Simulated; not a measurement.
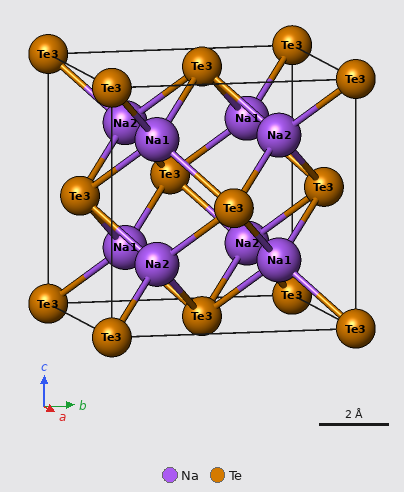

**Figure 1.** The structure (ball-and-stick view of the cell 4 times as large as that of the calculation, set on its symmetry axes, seen slightly off an axis; atoms are numbered from 1 in the order of the input).

Na₂Te: single-point calculation

System: Na₂Te (3 atoms in the cell).
Method: DFT LDA, scalar-relativistic, plane waves, PAW, no spin polarisation.

The structure derives from an entry of the Crystallography Open Database. It belongs to a series of runs on one base structure; here: as before, with the keys of group sym set back to the reference's. Figures and captions count atoms from 1; the log counts them from 0 in places.

What the program printed:
```
Engine: dft, x86_64-unknown-linux-gnu
Pseudopotentials: kind: paw
Pseudopotential: Na, paw, valence charge 9, recommended cutoff 420 eV (normal), Na.paw
Pseudopotential: Te, paw, valence charge 16, recommended cutoff 420 eV (normal), Te.paw
Functional definition: SPW92
  exchange = slater_x
  correlation = pw_c
Crystal: 3 atoms, lattice volume = 97.815 Å³
Basis set: ecut = 420 eV, 1917 PW (Γ)
Bands: 21, of which v1, the nominal top of the filled ones, is band 17 counted from 1 (16 counted from 0)
Symmetry: 48 space group operations
Space group: Fm-3m (ITA 225), of the structure as read, at distance tolerance 4.6e-5 Å
k-points: 8 of 64
Non-local potential: Na, projectors of the file, l = 0: 3, l = 1: 2, l = 2: 1
Non-local potential: Te, projectors of the file, l = 0: 2, l = 1: 2, l = 2: 2, l = 3: 2
PAW form: soft (Blöchl's): semilocal exchange-correlation on the pseudo side does not see the compensation charge
PAW frozen core: Na, regenerated for the run's functional, and the local potential with it (the file was generated under x = pbe(κ = 0.804, μ = 0.2195149727645171), c = pbe(β = 0.06672455060314922))
PAW frozen core: Te, regenerated for the run's functional, and the local potential with it (the file was generated under x = pbe(κ = 0.804, μ = 0.2195149727645171), c = pbe(β = 0.06672455060314922))
PAW one-centre angular grid: Na, 110 points (default); XC on 64 Gauss nodes
PAW one-centre angular grid: Te, 590 points (default); XC on 64 Gauss nodes
Initial density: superposition of atomic densities (neutral atoms: chi_scale 0, normalization atom), corrected by the library's trained network
Initial wavefunctions: pseudopotential atomic-orbital guess
Functional: x = slater, c = lda
SCF iter   1: F=—  HF=-9763.156935 eV  |F-HF|=—  |Δ(HF+E_count)|=         —  Δρ=5.52e-3  dr2=1.33e-2  ethr=1.77e-3  ⟨swp⟩=5.9  Hψ=773  notcnv=0
preconditioner: auto → none  [insulator: Δε(μ)=1.822 eV  Ē_g=7.958 eV  σ=0.100 eV  W_gap=1.00  n_scr=14 (ndim 8)  ℏωp=10.6 eV  f_vac=0.164  D(μ)=0.00/eV (n_scr^D=0)  ε∞_Penn≈2.8]
SCF iter   2: F=—  HF=-9763.147068 eV  |F-HF|=—  |Δ(HF+E_count)|=   9.87e-3  Δρ=1.56e-3  dr2=1.16e-3  ethr=3.91e-5  ⟨swp⟩=2.0  Hψ=361  notcnv=0
SCF iter   3: F=—  HF=-9763.146830 eV  |F-HF|=—  |Δ(HF+E_count)|=   2.37e-4  Δρ=4.31e-4  dr2=1.08e-4  ethr=3.41e-6  ⟨swp⟩=2.0  Hψ=290  notcnv=0
SCF iter   4: F=—  HF=-9763.146826 eV  |F-HF|=—  |Δ(HF+E_count)|=   4.84e-6  Δρ=7.13e-5  dr2=1.24e-5  ethr=3.18e-7  ⟨swp⟩=2.0  Hψ=200  notcnv=0
SCF iter   5: F=—  HF=-9763.146813 eV  |F-HF|=—  |Δ(HF+E_count)|=   1.22e-5  Δρ=7.40e-6  dr2=3.21e-8  ethr=3.66e-8  ⟨swp⟩=2.0  Hψ=288  notcnv=0
SCF iter   6: F=-9763.146813 eV  HF=-9763.146813 eV  |F-HF|=6.77e-10  |Δ(HF+E_count)|=   5.16e-9  Δρ=1.86e-6  dr2=1.45e-9  ethr=9.45e-11  ⟨swp⟩=2.5  Hψ=614  notcnv=0
SCF 1 converged in 6 iterations: F = -9763.146813 eV  dr2 = 1.45e-9
  greatest PAW one-centre occupation: 0.999 electrons in one spin orbital (limit 2), on the Na atom at site 1 (counted from 0), in its partial waves of l = 0
SCF converged after 6 iterations
Free energy (F): -9763.146813 eV
Harris-Foulkes:  -9763.146813 eV  (|F-HF|=6.77e-10)
Internal energy: -9763.146813 eV  (E = F + TS)
E sigma→0 (E₀):  -9763.146813 eV
Fermi energy:    3.410691 eV
--- Per-component energies (eV) ---
  E_band       = -761.752957
  E_kinetic    = 423.409456
  E_local      = -4357.083843  (includes V_loc(G=0)·N_el)
  E_nonlocal   = -70.984141
  E_hartree    = 1955.871946
  E_xc         = -200.158122
  E_vxc        = -204.212297  (∫ρ·V_xc dr)
  E_paw        = -5000.122546  (= ΣΔE_a)
  E_vpaw       = -464.626986  (= ΣTr[D̂ρ^β])
  E_aug_tail   = -0.000176  (compensation charges beyond the density's cutoff)
  E_ewald      = -2515.039828
  E_core_change = 0.960441  (= ΣΔE_core)
  E_smearing   = -0.000000  (= −TS)
  E_closure    = 0.000000  (closes the sum)
  Σ components = -9763.146813   (vs F -9763.146813, Δ=0.00e0)
--- Forces (eV/Å), atoms counted from 1 ---
  atom   1  Na     0.00000000     0.00000000     0.00000000
  atom   2  Na     0.00000000     0.00000000     0.00000000
  atom   3  Te    -0.00000000     0.00000000     0.00000000
  max |Σ_I F_I| component: 2.54e-17 eV/Å
--- Stress (GPa, compression-positive) ---
       -1.582963       0.000000       0.000000
        0.000000      -1.582963      -0.000000
       -0.000000       0.000000      -1.582963
  P = ⅓ Tr σ = -1.5830 GPa (-15.830 kbar)
--- Band table (eV; the first three rows and the last of 8) ---
  k-point 0: bands = ["-48.0080", "-48.0052", "-32.0615", "-32.0615", "-32.0615", "-32.0555", "-32.0555", "-20.5239", "-20.5239", "-20.5239", "-20.5050", "-20.5050", "-20.5050", "-6.7656", "2.4930", "2.4930", "2.4930", "4.3224", "8.0986", "8.0986", "8.0986"]
  k-point 1: bands = ["-48.0076", "-48.0056", "-32.0614", "-32.0614", "-32.0614", "-32.0555", "-32.0555", "-20.5220", "-20.5213", "-20.5213", "-20.5086", "-20.5079", "-20.5079", "-6.6600", "1.3495", "2.3898", "2.3898", "5.5052", "7.8904", "8.2185", "8.2185"]
  k-point 2: bands = ["-48.0066", "-48.0066", "-32.0614", "-32.0614", "-32.0613", "-32.0555", "-32.0555", "-20.5170", "-20.5154", "-20.5152", "-20.5152", "-20.5143", "-20.5143", "-6.5475", "0.6668", "2.2962", "2.2962", "5.7613", "7.8593", "7.8593", "8.3413"]
  k-point 7: bands = ["-48.0066", "-48.0066", "-32.0613", "-32.0613", "-32.0613", "-32.0555", "-32.0554", "-20.5307", "-20.5291", "-20.5151", "-20.5151", "-20.5014", "-20.5014", "-6.4759", "1.2648", "1.2648", "1.7612", "6.5024", "8.0298", "8.0298", "8.0354"]
```

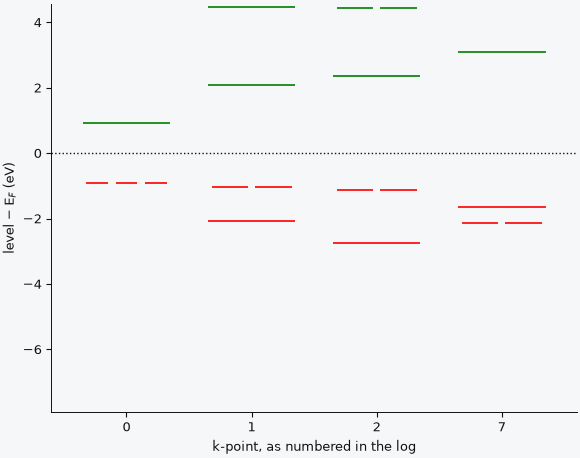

**Figure 2.** Kohn–Sham levels near the Fermi level (dotted) at the few k-points that the log prints; levels within 0.02 eV of each other stand side by side. Among these points the highest filled and lowest empty levels are 1.83 eV apart, which is the gap on the mesh.

This output came from the following input.

Input file:
```yaml
crystal:
  lattice:
    - [0.0, 3.657, 3.657]
    - [3.657, 0.0, 3.657]
    - [3.657, 3.657, 0.0]
  atoms:
    - { symbol: Na, position: [0.25, 0.25, 0.25] }
    - { symbol: Na, position: [0.75, 0.75, 0.75] }
    - { symbol: Te, position: [0.0, 0.0, 0.0] }
basis:
  ecutwfc: 420
kpoints:
  mp_grid: { grid: [4, 4, 4] }
hamiltonian:
  xc: lda
scf:
  occupations: { method: gaussian, width: 0.1 }
output:
  forces: true
  stress: true
  eigenvalues: true
```

Run as:
```bash
dft run input.yaml --threads 1 --pin off --max-ram 1331MiB --backend cpu --events-out ev --progress --plain --runs-dir out
```

Summary:

```tsv
quantity	value
outcome	converged
space group (tolerance 0.01 Å)	Fm-3m (225)
electrons treated	34
free energy	−9763.1468 eV
Fermi energy	3.411 eV
gap on the k-point mesh	1.83 eV
pressure	−1.58 GPa
largest force (length of the vector)	under 0.001 eV/Å
hardware	1 thread of an x86-64 CPU, shared host
wall time	2.2 s
peak memory	0.31 GiB
```
